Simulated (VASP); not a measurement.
# ZnAu: electron bands, by element

ZnAu in the cubic space group Pm3̄m, with a = 3.061 Å. Calculated in VASP with the PBEsol functional (12 × 12 × 12 k-points). The size of the dots shows how much of each state lies on each element, as shares of the weight projected on atoms.

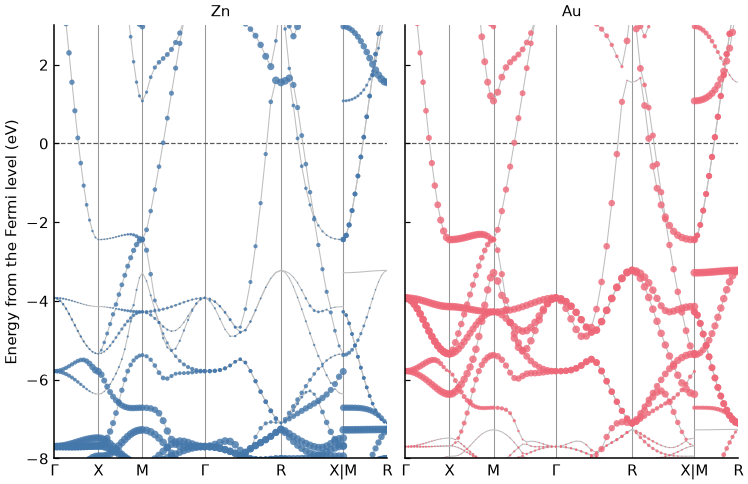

Within 0.3 eV of the Fermi level the states on these lines have 65 % of their weight on Au and 35 % on Zn. Spin–orbit coupling is left out; with Au in the crystal it would split and shift some of these bands, gaps included.

Run time: 14 s on 2 MPI ranks of Intel Xeon Platinum 8488C (Sapphire Rapids), shared host (VASP, SCF and bands, PBEsol, ZnAu, 2 atoms, k-mesh 12×12×12, cutoff 400 eV).
